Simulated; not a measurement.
# SiC (Moissanite): the dielectric response by several routes

Wanted: ε∞ of SiC (Moissanite) from perturbation theory, a sum over states and the RPA step of G0W0, with cost.

Program: an electronic-structure code. Level of theory: linear response on PBE, plane waves, PAW. Results are calculated unless marked as measured.

**Experimental background.**

- ε∞ 6: x,y component (perpendicular to c); mid-infrared ellipsometry and optical Hall effect; 1.5 K; bulk crystal (semi-insulating substrate with epitaxial graphene on C-face) (“An integrated mid-infrared, far-infrared and terahertz optical Hall effect instrument”, 2014, arxiv:1401.5372).

- ε∞ 5.84: z component (parallel to c); mid-infrared ellipsometry and optical Hall effect; 1.5 K; bulk crystal (semi-insulating substrate with epitaxial graphene on C-face) (“An integrated mid-infrared, far-infrared and terahertz optical Hall effect instrument”, 2014, arxiv:1401.5372).

### Step 1. Set-up

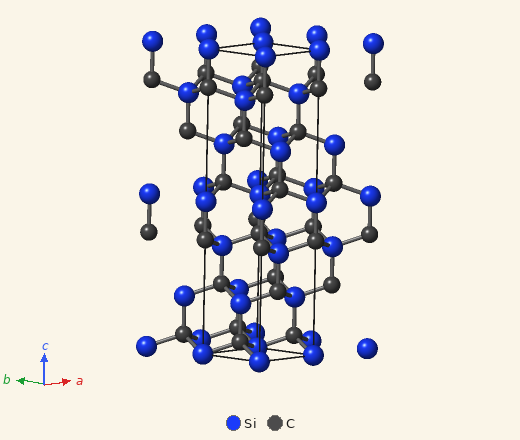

The starting structure, seen from a free direction (silicon blue, carbon dark grey). 2×2×1 cells are drawn. Bonds to atoms that aren't drawn are left out. Some periodic images of atoms are drawn too.

The cell and positions come from the Crystallography Open Database and are kept as given unless a step says otherwise. The default PAW set here is soft_2. Its files were made with PBE.

### Step 2. Response to a homogeneous field

The response to a uniform field gives ε∞, a yardstick for the screening that GW builds on its mesh.

This step: dielectric response by perturbation theory, PBE, plane waves, PAW.

File input.yaml:

```yaml
crystal:
  lattice:
    - [3.081, 0.0, 0.0]
    - [-1.5405, 2.6682242691, 0.0]
    - [0.0, 0.0, 15.1248]
  atoms:
    - { symbol: Si, position: [0.0, 0.0, 0.0] }
    - { symbol: Si, position: [0.0, 0.0, 0.5] }
    - { symbol: Si, position: [0.3333333333, 0.6666666667, 0.1664] }
    - { symbol: Si, position: [0.6666666667, 0.3333333333, 0.6664] }
    - { symbol: Si, position: [0.6666666667, 0.3333333333, 0.3329] }
    - { symbol: Si, position: [0.3333333333, 0.6666666667, 0.8329] }
    - { symbol: C, position: [0.3333333333, 0.6666666667, 0.0412] }
    - { symbol: C, position: [0.6666666667, 0.3333333333, 0.5412] }
    - { symbol: C, position: [0.6666666667, 0.3333333333, 0.208] }
    - { symbol: C, position: [0.3333333333, 0.6666666667, 0.708] }
    - { symbol: C, position: [0.0, 0.0, 0.3746] }
    - { symbol: C, position: [0.0, 0.0, 0.8746] }
kpoints:
  mp_grid: { grid: [9, 9, 2] }
hamiltonian:
  xc: pbe
scf:
  occupations: { method: fixed }
dielectric: {}
```

Started as:

```console
dft run input.yaml --threads 3 --pin off --max-ram 92160MiB --backend cuda --events-out ev --progress --plain --runs-dir out --devices 1 --max-vram 13GiB  # rebuilt from the run's record
```

Numbers of over 12 decimals in the logs are rounded to 6 here.

The program printed:

```text
GPUs: using 1 of 1 available (devices: 1).
Engine: dft, x86_64-unknown-linux-gnu
Pseudopotentials: kind: paw
Pseudopotential: Si, paw, valence charge 4, recommended cutoff 420 eV (normal), Si.paw
Pseudopotential: C, paw, valence charge 4, recommended cutoff 420 eV (normal), C.paw
Functional definition: PBE
  parameter kappa = 0.804
  parameter beta = 0.066725
  exchange = pbe_x(kappa = kappa, mu = beta*pi^2/3)
  correlation = pbe_c(beta = beta)
device memory: the entry about to start is reckoned to put 3.2 GiB on a device that reports 41.9 GiB free (of which the cap on the GPU budget leaves the run 13.0 GiB)
GPU FFT provider: cuFFT
GPU libraries: cuBLAS 13.8.2, cuFFT 12.4.0, cuSOLVER 12.3.4
Crystal: 12 atoms, lattice volume = 124.338 Å³
Basis set: ecut = 420 eV, 2415 PW (Γ), exchange–correlation on 48×48×216 points (8 copies of the dense FFT grid, shifted against one another)
Bands: 36, of which v1, the nominal top of the filled ones, is band 24 counted from 1 (23 counted from 0)
Symmetry: 12 space group operations
k-points: 50 of 162 (irreducible under 2 space group operations, time reversal used)
Non-local potential: Si, projectors of the file, l = 0: 2, l = 1: 2, l = 2: 2
Non-local potential: C, projectors of the file, l = 0: 2, l = 1: 2, l = 2: 1
PAW form: soft (Blöchl's): semilocal exchange-correlation on the pseudo side does not see the compensation charge
PAW one-centre angular grid: Si, 110 points (default); XC on 64 Gauss nodes
PAW one-centre angular grid: C, 110 points (default); XC on 64 Gauss nodes
Initial density: superposition of atomic densities (neutral atoms: chi_scale 0, normalization atom), corrected by the library's trained network
Initial wavefunctions: pseudopotential atomic-orbital guess
GPU buffer pool allocated for 62208 grid points (all kernels)
GPU transforms: local potential and band sums: pruned to the plane-wave sphere, on 24×24×108
Functional: x = pbe(κ = 0.804, μ = 0.219515), c = pbe(β = 0.066725)
SCF iter   1: F=—  HF=-5322.952118 eV  |F-HF|=—  |Δ(HF+E_count)|=         —  Δρ=2.58e-3  dr2=8.67e-3  ethr=1.77e-3  ⟨swp⟩=4.8  Hψ=7747  notcnv=0  defer=488
preconditioner: auto → none  [insulator: Δε(μ)=2.073 eV  Ē_g=11.951 eV  n_scr=10 (ndim 8)  ℏωp=23.1 eV  f_vac=0.000  ε∞_Penn≈4.7]
SCF iter   2: F=—  HF=-5322.951693 eV  |F-HF|=—  |Δ(HF+E_count)|=   4.25e-4  Δρ=9.64e-4  dr2=8.07e-4  ethr=1.81e-5  ⟨swp⟩=2.2  Hψ=3373  notcnv=0  defer=500
SCF iter   3: F=—  HF=-5322.951754 eV  |F-HF|=—  |Δ(HF+E_count)|=   6.18e-5  Δρ=4.33e-4  dr2=1.77e-4  ethr=1.68e-6  ⟨swp⟩=2.0  Hψ=2627  notcnv=0  defer=500
SCF iter   4: F=—  HF=-5322.951920 eV  |F-HF|=—  |Δ(HF+E_count)|=   1.66e-4  Δρ=2.43e-4  dr2=1.31e-4  ethr=3.68e-7  ⟨swp⟩=2.1  Hψ=2471  notcnv=0  defer=480
SCF iter   5: F=—  HF=-5322.951873 eV  |F-HF|=—  |Δ(HF+E_count)|=   4.73e-5  Δρ=4.70e-5  dr2=1.64e-6  ethr=2.72e-7  ⟨swp⟩=2.1  Hψ=2163  notcnv=0  defer=374
SCF iter   6: F=—  HF=-5322.951884 eV  |F-HF|=—  |Δ(HF+E_count)|=   1.04e-5  Δρ=9.42e-6  dr2=1.38e-7  ethr=3.42e-9  ⟨swp⟩=2.0  Hψ=2991  notcnv=0  defer=309
SCF iter   7: F=—  HF=-5322.951884 eV  |F-HF|=—  |Δ(HF+E_count)|=   3.64e-8  Δρ=4.35e-6  dr2=5.14e-8  ethr=2.87e-10  ⟨swp⟩=2.1  Hψ=2592  notcnv=0  defer=309
SCF iter   8: F=—  HF=-5322.951884 eV  |F-HF|=—  |Δ(HF+E_count)|=   6.26e-9  Δρ=1.70e-6  dr2=2.40e-9  ethr=1.07e-10  ⟨swp⟩=2.0  Hψ=2153  notcnv=0  defer=309
SCF iter   9: F=—  HF=-5322.951884 eV  |F-HF|=—  |Δ(HF+E_count)|=   2.41e-9  Δρ=5.90e-7  dr2=3.39e-10  ethr=5.01e-12  ⟨swp⟩=2.0  Hψ=2516  notcnv=0  defer=309
SCF iter  10: F=-5322.951884 eV  HF=-5322.951884 eV  |F-HF|=1.00e-11  |Δ(HF+E_count)|=  3.89e-10  Δρ=7.90e-8  dr2=4.47e-12  ethr=1.00e-12  ⟨swp⟩=11.0  Hψ=7869  notcnv=0
SCF 1 converged in 10 iterations: F = -5322.951884 eV  dr2 = 4.47e-12
  greatest PAW one-centre occupation: 0.645 electrons in one spin orbital (limit 2), on the C atom at site 7 (counted from 0), in its partial waves of l = 0
the response reads at least the filled bands of the reference SCF and the lowest empty band at each k-point, and that SCF's band table does not vouch for those bands. The notice of the band table in this run's record says why
device memory: the entry about to start is reckoned to put 0.6 GiB on a device that reports 41.7 GiB free (of which the cap on the GPU budget leaves the run 12.9 GiB)
NSCF: frozen V_eff on 1 k-points
device memory: the entry about to start is reckoned to put 0.6 GiB on a device that reports 41.7 GiB free (of which the cap on the GPU budget leaves the run 12.9 GiB)
NSCF: frozen V_eff on 1 k-points
device memory: the entry about to start is reckoned to put 0.6 GiB on a device that reports 41.7 GiB free (of which the cap on the GPU budget leaves the run 12.9 GiB)
NSCF: frozen V_eff on 1 k-points
device memory: the entry about to start is reckoned to put 0.6 GiB on a device that reports 41.7 GiB free (of which the cap on the GPU budget leaves the run 12.9 GiB)
NSCF: frozen V_eff on 1 k-points
device memory: the entry about to start is reckoned to put 0.1 GiB (of the 0.2 GiB reckoned in all, the device holds 0.1 GiB already) on a device that reports 41.7 GiB free (of which the cap on the GPU budget leaves the run 12.9 GiB)
device memory: the entry about to start is reckoned to put 1.9 GiB (of the 2.0 GiB reckoned in all, the device holds 0.1 GiB already) on a device that reports 41.7 GiB free (of which the cap on the GPU budget leaves the run 12.9 GiB)
DFPT response loops at Γ: preconditioner auto → Resta (q_TF=auto, 2.328 Å⁻¹)  ε∞=5.3 (no band partly filled); β = 1.00, the filter's whole step (`scf.mixing.beta` (0.50) is not read by the response loops at its default; to damp them type it under 1.00, their step now; it binds the ground state too); Broyden in place of MSR1
── the response to a field inside a basis, on 10×10×2 k-points: an SCF that follows is theirs, and a resumed run solves both again ──
device memory: the entry about to start is reckoned to put 0.3 GiB on a device that reports 41.6 GiB free (of which the cap on the GPU budget leaves the run 12.9 GiB)
GPU FFT provider: cuFFT
GPU libraries: cuBLAS 13.8.2, cuFFT 12.4.0, cuSOLVER 12.3.4
Bands: 25, of which v1, the nominal top of the filled ones, is band 24 counted from 1 (23 counted from 0)
k-points: 30 of 200 (irreducible under 4 space group operations, time reversal used)
Initial density: handed on by an earlier stage of this run
Initial wavefunctions: pseudopotential atomic-orbital guess (no wavefunctions were taken with the density)
GPU buffer pool allocated for 62208 grid points (all kernels)
GPU transforms: band sums: pruned to the plane-wave sphere, on 24×24×108
Eigensolver: Dense (30 Hₖ)
SCF iter   1: F=—  HF=-5322.791423 eV  |F-HF|=—  |Δ(HF+E_count)|=         —  Δρ=3.39e-4  dr2=5.14e-5  ethr=1.00e-1
preconditioner: auto → none  [insulator: Δε(μ)=2.127 eV  Ē_g=9.557 eV  n_scr=10 (ndim 8)  ℏωp=23.1 eV  f_vac=0.000  ε∞_Penn≈6.8]
SCF iter   2: F=—  HF=-5322.791435 eV  |F-HF|=—  |Δ(HF+E_count)|=   1.15e-5  Δρ=1.70e-4  dr2=1.16e-5  ethr=1.07e-7
SCF iter   3: F=—  HF=-5322.791443 eV  |F-HF|=—  |Δ(HF+E_count)|=   7.86e-6  Δρ=3.67e-5  dr2=2.05e-6  ethr=2.41e-8
SCF iter   4: F=—  HF=-5322.791442 eV  |F-HF|=—  |Δ(HF+E_count)|=   4.47e-7  Δρ=8.35e-6  dr2=2.03e-7  ethr=4.27e-9
SCF iter   5: F=—  HF=-5322.791442 eV  |F-HF|=—  |Δ(HF+E_count)|=   1.57e-9  Δρ=5.01e-6  dr2=1.28e-7  ethr=4.24e-10
SCF iter   6: F=-5322.791442 eV  HF=-5322.791442 eV  |F-HF|=1.06e-8  |Δ(HF+E_count)|=   2.38e-8  Δρ=1.80e-6  dr2=1.28e-8  ethr=2.66e-10
SCF 1 converged in 6 iterations: F = -5322.791442 eV  dr2 = 1.28e-8
device memory: the entry about to start is reckoned to put 0.1 GiB (of the 0.1 GiB reckoned in all, the device holds 0.1 GiB already) on a device that reports 40.7 GiB free (of which the cap on the GPU budget leaves the run 12.9 GiB)
device memory: the entry about to start is reckoned to put 2.4 GiB on a device that reports 40.6 GiB free (of which the cap on the GPU budget leaves the run 12.8 GiB)
DFPT response loops at Γ: mixed as the last ones told, above
SCF converged after 10 iterations
Free energy (F): -5322.951884 eV
Harris-Foulkes:  -5322.951884 eV  (|F-HF|=1.00e-11)
Internal energy: -5322.951884 eV  (E = F + TS)
E sigma→0 (E₀):  -5322.951884 eV
Fermi energy:    9.509104 eV
--- Per-component energies (eV) ---
  E_band       = 171.406342
  E_kinetic    = 813.854908
  E_local      = -628.585796  (includes V_loc(G=0)·N_el)
  E_nonlocal   = 310.930710
  E_hartree    = 193.250528
  E_xc         = -632.905692
  E_vxc        = -656.076486  (∫ρ·V_xc dr)
  E_paw        = -3672.479726  (= ΣΔE_a)
  E_vpaw       = -55.218129  (= ΣTr[D̂ρ^β])
  E_aug_tail   = 0.000069  (compensation charges beyond the density's cutoff)
  E_ewald      = -1707.016885
  E_smearing   = -0.000000  (= −TS)
  E_closure    = -0.000000  (closes the sum)
  Σ components = -5322.951884   (vs F -5322.951884, Δ=0.00e0)
--- Band table (eV; the first three rows and the last of 50) ---
  k-point 0: bands = [... 20 lower, 9.2221, 9.4739, 9.5091, 9.5091, 14.6731, 14.8442, 15.2448, 15.7541, ... 8 higher]
  k-point 1: bands = [... 20 lower, 9.4144, 9.4144, 9.4144, 9.4144, 14.7401, 14.7401, 15.4780, 15.4780, ... 8 higher]
  k-point 2: bands = [... 20 lower, 8.9341, 9.0298, 9.3388, 9.4143, 14.8816, 15.1624, 15.2771, 15.8371, ... 8 higher]
  k-point 49: bands = [... 20 lower, 7.1422, 7.1422, 8.1303, 8.1303, 13.5680, 13.5680, 14.1746, 14.1746, ... 8 higher]
--- Dielectric response (ions clamped): 3 representative field directions + reference, inside a basis on a mesh of 200 k-points (Σ response iterations 12) ---
  ε∞ (high-frequency dielectric tensor):
        6.995150    -0.000000     0.000000
       -0.000000     6.995150    -0.000000
        0.000000    -0.000000     7.247092
  Born effective charges Z* (e; rows j = field, columns β = displacement):
    site 0:
         2.68683    0.00000    0.00000
        -0.00000    2.68683   -0.00000
         0.00000   -0.00000    2.62455
    site 1:
         2.68683    0.00000    0.00000
        -0.00000    2.68683   -0.00000
         0.00000    0.00000    2.62455
    site 2:
         2.71577    0.00000    0.00000
        -0.00000    2.71577   -0.00000
         0.00000    0.00000    2.78394
    site 3:
         2.71577    0.00000    0.00000
         0.00000    2.71577   -0.00000
         0.00000   -0.00000    2.78394
    site 4:
         2.68968   -0.00000    0.00000
        -0.00000    2.68968   -0.00000
         0.00000   -0.00000    2.87515
    site 5:
         2.68968   -0.00000    0.00000
        -0.00000    2.68968   -0.00000
         0.00000   -0.00000    2.87515
    site 6:
        -2.68256   -0.00000   -0.00000
         0.00000   -2.68256   -0.00000
        -0.00000    0.00000   -2.81399
    site 7:
        -2.68256   -0.00000   -0.00000
        -0.00000   -2.68256    0.00000
        -0.00000    0.00000   -2.81399
    site 8:
        -2.69786    0.00000   -0.00000
         0.00000   -2.69786    0.00000
        -0.00000    0.00000   -2.76444
    site 9:
        -2.69786   -0.00000   -0.00000
         0.00000   -2.69786    0.00000
        -0.00000    0.00000   -2.76444
    site 10:
        -2.71184   -0.00000   -0.00000
         0.00000   -2.71184    0.00000
        -0.00000   -0.00000   -2.70521
    site 11:
        -2.71184    0.00000   -0.00000
         0.00000   -2.71184   -0.00000
        -0.00000    0.00000   -2.70521
  Z* charge neutrality: 1.930e-2 e pre-enforcement
  solved inside a basis spanned on kpoints, on 10×10×2 k-points, its susceptibility summed on 14×14×2: ε∞ is read to err by 4.7e-2, Z* by 2.2e-2 e (field_mesh: kpoints solves on kpoints); Z* is corrected for what the basis lacks
```

It took 31 s on 1 × NVIDIA H100 80GB HBM3 (shared by 6 runs) with 3 threads of AMD EPYC 7R13 (Zen 3), shared host; peak memory 1.8 GiB; 63 s of CPU time.

Numbers from this step:

```yaml
stated_error_of_eps_infinity: 0.047
```

One over ε∞ averages 0.14, under the quarter of exact exchange in PBE0, which by this rule of thumb may open the gap too far.

High-frequency dielectric tensor:

```
7.00 0.00 0.00
0.00 7.00 0.00
0.00 0.00 7.25
```

Born effective charge (e), principal values of the symmetric part by kind of site:

| atom | atoms with these values | low | middle | high | mean |
| --- | --- | --- | --- | --- | --- |
| Si1 | 2 | 2.62 | 2.69 | 2.69 | 2.67 |
| Si3 | 2 | 2.72 | 2.72 | 2.78 | 2.74 |
| Si5 | 2 | 2.69 | 2.69 | 2.88 | 2.75 |
| C7 | 2 | -2.81 | -2.68 | -2.68 | -2.73 |
| C9 | 2 | -2.76 | -2.70 | -2.70 | -2.72 |
| C11 | 2 | -2.71 | -2.71 | -2.71 | -2.71 |

In full for Si1:

```
2.69 0.00 0.00
0.00 2.69 0.00
0.00 0.00 2.62
```

### Step 3. Independent-particle spectrum

The independent-particle spectrum shows where the oscillator strength lies, before excitons and local fields.

This step: independent-particle optics on PBE, plane waves, PAW.

input.yaml, as its differences from that of step 2:

```diff
@@ -19,3 +19,3 @@
 kpoints:
-  mp_grid: { grid: [9, 9, 2] }
+  mp_grid: { grid: [12, 12, 2] }
 hamiltonian:
@@ -24,2 +24,4 @@
   occupations: { method: fixed }
-dielectric: {}
+  n_extra_bands: 85
+output:
+  optics: { e_range: [0, 25], de: 0.1, sigma: 0.2 }
```

The program printed:

```text
[...]
GPUs: using 1 of 1 available (devices: 1).
[...]
GPU FFT provider: cuFFT
GPU libraries: cuBLAS 13.8.2, cuFFT 12.4.0, cuSOLVER 12.3.4
Crystal: 12 atoms, lattice volume = 124.338 Å³
Basis set: ecut = 420 eV, 2415 PW (Γ)
Bands: 109, of which v1, the nominal top of the filled ones, is band 24 counted from 1 (23 counted from 0)
Symmetry: 12 space group operations
[...]
k-points: 38 of 288
[...]
GPU buffer pool allocated for 62208 grid points (all kernels)
[...]
SCF iter   1: F=—  HF=-5322.954106 eV  |F-HF|=—  |Δ(HF+E_count)|=         —  Δρ=2.60e-3  dr2=8.77e-3  ethr=1.77e-3  ⟨swp⟩=4.2  Hψ=15049  notcnv=0  defer=3138
[...]
SCF iter  10: F=-5322.953267 eV  HF=-5322.953267 eV  |F-HF|=2.00e-11  |Δ(HF+E_count)|=  3.17e-10  Δρ=1.14e-7  dr2=9.48e-12  ethr=1.00e-12  ⟨swp⟩=10.5  Hψ=31208  notcnv=0
SCF 1 converged in 10 iterations: F = -5322.953267 eV  dr2 = 9.48e-12
[...]
Optics k sum: 0 of 38 k-points
Optics k sum: 2 of 38 k-points
[...]
Optics k sum: 38 of 38 k-points
[...]
SCF converged after 10 iterations
Free energy (F): -5322.953267 eV
[...]
Internal energy: -5322.953267 eV  (E = F + TS)
E sigma→0 (E₀):  -5322.953267 eV
Fermi energy:    9.508891 eV
[...]
--- Band table (eV; the first three rows and the last of 38) ---
  k-point 0: bands = [... 20 lower, 9.2219, 9.4738, 9.5089, 9.5089, 14.6730, 14.8442, 15.2447, 15.7540, ... 81 higher]
  k-point 1: bands = [... 20 lower, 9.4142, 9.4142, 9.4142, 9.4142, 14.7400, 14.7400, 15.4779, 15.4779, ... 81 higher]
  k-point 2: bands = [... 20 lower, 9.0633, 9.1134, 9.3968, 9.4601, 14.9797, 15.1747, 15.4120, 15.8754, ... 81 higher]
  k-point 37: bands = [... 20 lower, 6.8856, 6.8856, 7.2487, 7.2487, 13.1844, 13.1844, 13.8231, 13.8231, ... 81 higher]
```

The job ended after 48 s (1 × NVIDIA H100 80GB HBM3 (shared by 6 runs) with 3 threads; peak memory 2.1 GiB; 99 s of CPU time).

This step gave:

```yaml
eps_infinity_without_local_fields_xx_yy_zz: 7.233, 7.233, 7.478
electrons_in_the_f_sum_xx_yy_zz: 41.52, 41.52, 41.49
bands_in_the_explicit_sum_the_static_value_is_completed_to_all_bands: 109
```

The sum gives ε∞ = 7.23 and 7.48 without local fields.

Independent particles, no local fields, Gaussian width 0.2 eV. Table of ε₂ by photon energy; read off at these points:

| photon energy (eV) | xx=yy | zz |
| --- | --- | --- |
| 2.0 | 0 | 0 |
| 3.0 | 0.00498 | 0.00112 |
| 4.0 | 0.404 | 2.19 |
| 5.0 | 2.47 | 3.83 |
| 6.0 | 13.3 | 13.4 |
| 7.0 | 19.3 | 15.2 |
| 8.0 | 13.3 | 16.1 |
| 8.2 | 14.2 | 16.7 |
| 9.0 | 9.82 | 8.84 |
| 10.0 | 5.85 | 5.70 |
| 11.0 | 3.62 | 3.36 |
| 12.0 | 2.70 | 2.73 |
| 13.0 | 1.95 | 2.07 |
| 14.0 | 1.48 | 1.31 |
| 15.0 | 1.06 | 1.08 |
| 16.0 | 0.803 | 0.763 |
| 17.0 | 0.568 | 0.555 |
| 18.0 | 0.423 | 0.443 |
| 19.0 | 0.337 | 0.349 |
| 20.0 | 0.235 | 0.263 |
| 21.0 | 0.194 | 0.208 |
| 22.0 | 0.204 | 0.211 |
| 23.0 | 0.231 | 0.220 |
| 24.0 | 0.224 | 0.200 |
| 25.0 | 0.178 | 0.165 |

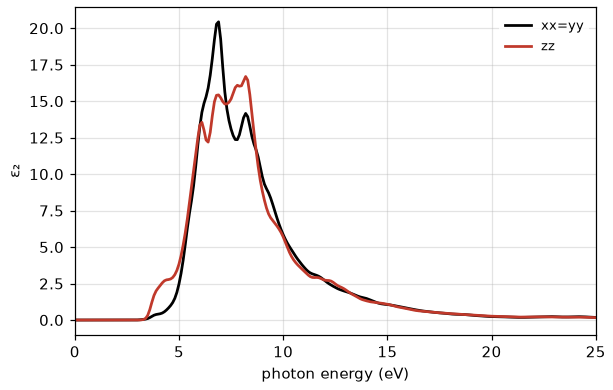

ε₂ against photon energy.

The loss function has structure finer than the step of the table below, so its rows give means over 2 eV, whole bins alone (the curve runs from 0 to 25 eV). Peaks (eV: height): xx=yy 21.7: 5.25; zz 21.9: 4.77.

Independent particles, no local fields, Gaussian width 0.2 eV. Table of loss function by photon energy; means over each step:

| photon energy (eV) | xx=yy | zz |
| --- | --- | --- |
| 2 | 0 | 0 |
| 4 | 0.00382 | 0.0122 |
| 6 | 0.0312 | 0.0391 |
| 8 | 0.0736 | 0.0624 |
| 10 | 0.102 | 0.103 |
| 12 | 0.163 | 0.173 |
| 14 | 0.232 | 0.230 |
| 16 | 0.341 | 0.343 |
| 18 | 0.604 | 0.641 |
| 20 | 1.61 | 1.62 |
| 22 | 4.39 | 4.30 |
| 24 | 3.17 | 3.36 |

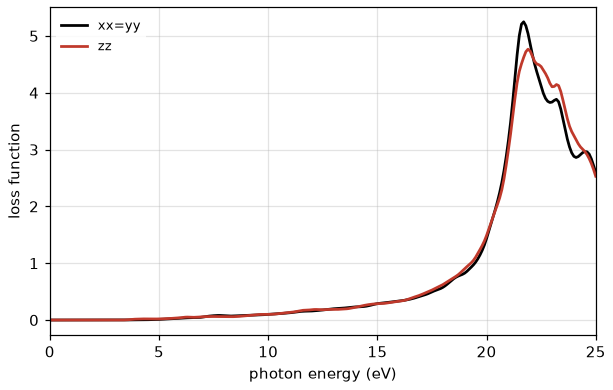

Loss function, plotted against photon energy.

(Continued in part 2 of 2.)

[Paths, hosts, dates, memory and timing lines, banners, echoed tables and standing remarks are left out of the program output.]

[Logs are printed without paths, hosts, clocks, repeated set-up lines and the standing remarks that a program may print on its own settings, such as how far it seeks lower states.]

[Runs of the session that timed out or met a known fault of the program may be left out.]

[Cells called generated may have been cut or substituted from an entry of the Crystallography Open Database or the Materials Project.]

[Hosts, paths, dates, database ids (printed as entryN), source tags and the programs' standing remarks are cut or masked in the printed files.]
